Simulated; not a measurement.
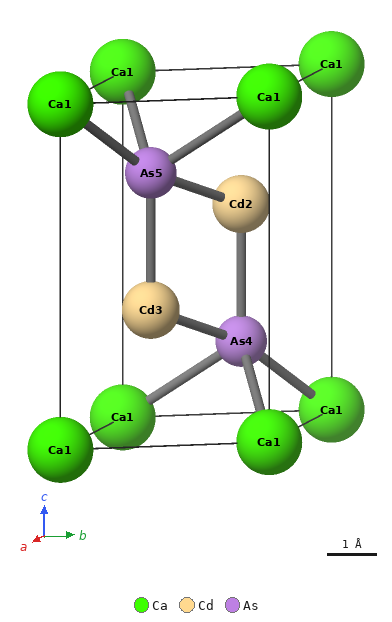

Figure 1. The structure (ball-and-stick view of the cell of the calculation, seen slightly off an axis; atoms are numbered from 1 in the order of the input). An atom can appear more than once, as a periodic image.

# CaCd2As2: a changed input and its effect

System: CaCd2As2 (5 atoms in the cell).
Method of run 1: DFT r2SCAN, scalar-relativistic, plane waves, PAW, no spin polarisation.

The structure derives from an entry of the Crystallography Open Database. Text and figures count atoms from 1; the logs count them from 0 in places.

Input file, run 1:
```yaml
crystal:
  lattice:
    - [4.4080350411, 0.0, 0.0]
    - [-2.2040175206, 3.8174703264, 0.0]
    - [0.0, 0.0, 7.1943179262]
  atoms:
    - { symbol: Ca, position: [0.0, 0.0, 0.0] }
    - { symbol: Cd, position: [0.3333333333, 0.6666666667, 0.6338436159] }
    - { symbol: Cd, position: [0.6666666667, 0.3333333333, 0.3661563841] }
    - { symbol: As, position: [0.3333333333, 0.6666666667, 0.2373736909] }
    - { symbol: As, position: [0.6666666667, 0.3333333333, 0.7626263091] }
basis:
  ecutwfc: 500
kpoints:
  mp_grid: { grid: [6, 6, 4] }
  band_path: { path: [VBM, CBM], npoints: 2 }
hamiltonian:
  xc: r2scan
scf:
  occupations: { method: gaussian, width: 0.02 }
output:
  forces: true
  stress: true
  eigenvalues: true
checkpoint:
  read: start.run
  write: ck
  compress: false
  write_wavefunctions: false
  write_every: 100000
```

Launched with:
```bash
dft run input.yaml --threads 1 --pin off --max-ram 2560MiB --backend cpu --events-out ev --progress --plain --runs-dir out
```

Hardware: 1 thread of Arm Neoverse V1, 24 GiB of memory available, shared host.

Output, shortened to warnings, some set-up lines, iterations and results (run 1):
```
Basis set: ecut = 500 eV, 3027 PW (Γ), exchange–correlation on 144×144×216 points (64 copies of the dense FFT grid, shifted against one another)
Symmetry: 12 space group operations
k-points: 24 of 144
Initial density: read from a saved state, or passed on in memory by an earlier SCF of this step, an earlier step, the calling program or the single point that the run made first
[...]
SCF iter   1: F=—  HF=-28090.914642 eV  |F-HF|=—  |Δ(HF+E_count)|=         —  Δρ=2.38e-6  dr2=7.67e-9  dr2_τ=2.27e-10  ethr=2.08e-8  ⟨swp⟩=3.9  Hψ=7823  notcnv=0
SCF iter   2: F=-28090.914642 eV  HF=-28090.914642 eV  |F-HF|=1.51e-9  |Δ(HF+E_count)|=   8.14e-9  Δρ=1.43e-6  dr2=3.32e-9  dr2_τ=1.08e-10  ethr=9.59e-12  ⟨swp⟩=5.8  Hψ=4242  …
SCF 1 converged in 2 iterations: F = -28090.914642 eV  dr2 = 3.32e-9
NSCF: frozen V_eff on 34 k-points
NSCF: frozen V_eff on 34 k-points
NSCF: frozen V_eff on 28 k-points
NSCF: frozen V_eff on 6 k-points
NSCF: frozen V_eff on 4 k-points
NSCF: frozen V_eff on 4 k-points
NSCF: frozen V_eff on 4 k-points
NSCF: frozen V_eff on 4 k-points
NSCF: frozen V_eff on 4 k-points
NSCF: frozen V_eff on 3 k-points
SCF converged after 2 iterations
Free energy (F): -28090.914642 eV
Harris-Foulkes:  -28090.914642 eV  (|F-HF|=1.51e-9)
Internal energy: -28090.914642 eV  (E = F + TS)
E sigma→0 (E₀):  -28090.914642 eV
Fermi energy:    10.545736 eV
--- Per-component energies (eV) ---
  E_band       = -1587.884172
  E_kinetic    = 1496.011542
  E_local      = -11753.186194  (includes V_loc(G=0)·N_el)
  E_nonlocal   = -1209.210882
  E_hartree    = 5711.108811
  E_xc         = -623.704552
  E_vxc        = -856.866753  (∫ρ·V_xc dr)
  E_paw        = -12770.373905  (= ΣΔE_a)
  E_vpaw       = -741.997190  (= ΣTr[D̂ρ^β])
  E_aug_tail   = -0.000005  (compensation charges beyond the density's cutoff)
  E_vtau       = 55.147471  (kinetic-family band-sum trace: ∫τ·v_τ [+ j·A + Jᵃ·Aᵃ] dr)
  E_ewald      = -8937.294436
  E_core_change = -4.265022  (= ΣΔE_core)
  E_smearing   = -0.000000  (= −TS)
  E_closure    = -0.000000  (closes the sum)
  Σ components = -28090.914642   (vs F -28090.914642, Δ=0.00e0)
--- Forces (eV/Å), atoms counted from 1 ---
  atom   1  Ca     0.00000000     0.00000000     0.00000000
  atom   2  Cd    -0.00000000    -0.00000000    -0.00453610
  atom   3  Cd     0.00000000     0.00000000     0.00453610
  atom   4  As    -0.00000000    -0.00000000    -0.00004770
  atom   5  As     0.00000000     0.00000000     0.00004770
  max |Σ_I F_I| component: 1.73e-18 eV/Å
--- Stress (GPa, compression-positive) ---
        0.015231      -0.000000      -0.000000
        0.000000       0.015231      -0.000000
       -0.000000      -0.000000      -0.009614
  P = ⅓ Tr σ = 0.0069 GPa (0.069 kbar)
```

For run 2 the input was changed thus:
```diff
-    - [4.4080350411, 0.0, 0.0]
-    - [-2.2040175206, 3.8174703264, 0.0]
-    - [0.0, 0.0, 7.1943179262]
+    - [4.6725170975, 0.0006563556, 0.0]
+    - [-2.3357303466, 3.7581803065, 0.0]
+    - [0.0, 0.0, 7.1011740088]
-    - { symbol: Cd, position: [0.3333333333, 0.6666666667, 0.6338436159] }
-    - { symbol: Cd, position: [0.6666666667, 0.3333333333, 0.3661563841] }
-    - { symbol: As, position: [0.3333333333, 0.6666666667, 0.2373736909] }
-    - { symbol: As, position: [0.6666666667, 0.3333333333, 0.7626263091] }
+    - { symbol: Cd, position: [0.3265475402, 0.6531670608, 0.6354299002] }
+    - { symbol: Cd, position: [0.6734524598, 0.3468329392, 0.3645700998] }
+    - { symbol: As, position: [0.3333310316, 0.6666735261, 0.2381573627] }
+    - { symbol: As, position: [0.6666689684, 0.3333264739, 0.7618426373] }
```

Predict how the results change.

With the same functional and potentials, run 2 lies 22.7 meV per atom higher. The gap on the mesh goes from 0.77 to 0.40 eV. The pressure goes from 0.01 to −1.63 GPa. The volume per atom goes from 24.21 to 24.94 Å³. The irreducible k-points go from 24 to 76. The plane waves at Γ go from 3027 to 3189. On the same kind of shared host run 2 took about 3.1 times as long.

Output, shortened to warnings, some set-up lines, iterations and results (run 2):
```
Basis set: ecut = 500 eV, 3189 PW (Γ), exchange–correlation on 144×144×216 points (64 copies of the dense FFT grid, shifted against one another)
Symmetry: 2 space group operations
k-points: 76 of 144
Initial density: read from a saved state, or passed on in memory by an earlier SCF of this step, an earlier step, the calling program or the single point that the run made first
[...]
SCF iter   1: F=—  HF=-28090.801112 eV  |F-HF|=—  |Δ(HF+E_count)|=         —  Δρ=2.66e-7  dr2=4.78e-11  dr2_τ=8.27e-12  ethr=3.75e-8  ⟨swp⟩=3.2  Hψ=24627  notcnv=0
SCF iter   2: F=-28090.801112 eV  HF=-28090.801112 eV  |F-HF|=1.09e-11  |Δ(HF+E_count)|=   1.03e-8  Δρ=1.43e-7  dr2=1.39e-11  dr2_τ=4.85e-12  ethr=1.00e-12  ⟨swp⟩=6.5  …
SCF 1 converged in 2 iterations: F = -28090.801112 eV  dr2 = 1.39e-11
NSCF: frozen V_eff on 112 k-points
NSCF: frozen V_eff on 112 k-points
NSCF: frozen V_eff on 112 k-points
NSCF: frozen V_eff on 49 k-points
NSCF: frozen V_eff on 20 k-points
NSCF: frozen V_eff on 10 k-points
NSCF: frozen V_eff on 10 k-points
NSCF: frozen V_eff on 10 k-points
NSCF: frozen V_eff on 10 k-points
NSCF: frozen V_eff on 10 k-points
NSCF: frozen V_eff on 3 k-points
SCF converged after 2 iterations
Free energy (F): -28090.801112 eV
Harris-Foulkes:  -28090.801112 eV  (|F-HF|=1.09e-11)
Internal energy: -28090.801112 eV  (E = F + TS)
E sigma→0 (E₀):  -28090.801112 eV
Fermi energy:    10.093310 eV
--- Per-component energies (eV) ---
  E_band       = -1618.364341
  E_kinetic    = 1494.170354
  E_local      = -11860.283030  (includes V_loc(G=0)·N_el)
  E_nonlocal   = -1209.109381
  E_hartree    = 5749.831698
  E_xc         = -622.658613
  E_vxc        = -855.424999  (∫ρ·V_xc dr)
  E_paw        = -12770.635672  (= ΣΔE_a)
  E_vpaw       = -742.520234  (= ΣTr[D̂ρ^β])
  E_aug_tail   = -0.000006  (compensation charges beyond the density's cutoff)
  E_vtau       = 55.139200  (kinetic-family band-sum trace: ∫τ·v_τ [+ j·A + Jᵃ·Aᵃ] dr)
  E_ewald      = -8867.851440
  E_core_change = -4.265022  (= ΣΔE_core)
  E_smearing   = -0.000000  (= −TS)
  E_closure    = 0.000000  (closes the sum)
  Σ components = -28090.801112   (vs F -28090.801112, Δ=0.00e0)
--- Forces (eV/Å), atoms counted from 1 ---
  atom   1  Ca     0.00000000     0.00000000     0.00000000
  atom   2  Cd     0.00004007     0.00057558     0.00082400
  atom   3  Cd    -0.00004007    -0.00057558    -0.00082400
  atom   4  As    -0.00001540     0.00027534    -0.00204112
  atom   5  As     0.00001540    -0.00027534     0.00204112
  max |Σ_I F_I| component: 0.00e0 eV/Å
--- Stress (GPa, compression-positive) ---
       -4.875650      -0.009872      -0.001120
       -0.009872      -0.006472      -0.069216
       -0.001120      -0.069216       0.003883
  P = ⅓ Tr σ = -1.6261 GPa (-16.261 kbar)
```

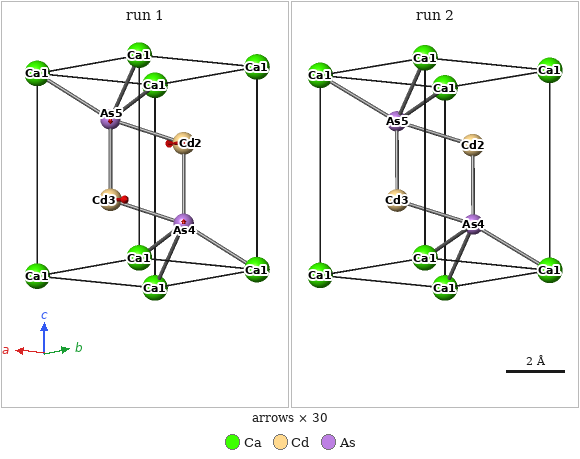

Figure 2. The two input geometries at one scale (ball-and-stick view of the cell of the calculation, seen at an oblique angle). The red arrows on the first give the shifts of the atoms relative to the cell, magnified 30 times. The largest moves relative to the cell, 0.052 Å, are those of Cd2 and Cd3. By element the largest moves are Cd 0.052 Å, As 0.006 Å. Ca stays in place. The volume changes by +3.0 %, with a 4.408 → 4.673 Å (+6.0 %), b 4.408 → 4.425 Å (+0.4 %), c 7.194 → 7.101 Å (−1.3 %), γ 120.0° → 121.9°. Among the contacts that change: Ca1–As4 3.065 → 3.144 Å, Cd2–As5 2.708 → 2.776 Å, Cd2–As4 2.852 → 2.822 Å.

The two runs side by side:

| quantity | run 1 | run 2 |
| --- | --- | --- |
| outcome | converged | converged |
| free energy per atom (eV) | −5618.1829 | −5618.1602 |
| gap on the mesh (eV) | 0.77 | 0.40 |
| pressure (GPa) | 0.01 | −1.63 |
| volume per atom (Å³) | 24.21 | 24.94 |
| largest force (eV/Å) | 0.005 | 0.002 |
| irreducible k-points | 24 | 76 |
| plane waves at Γ | 3027 | 3189 |
| wall time (shared host) | 41 s | 2.1 min |
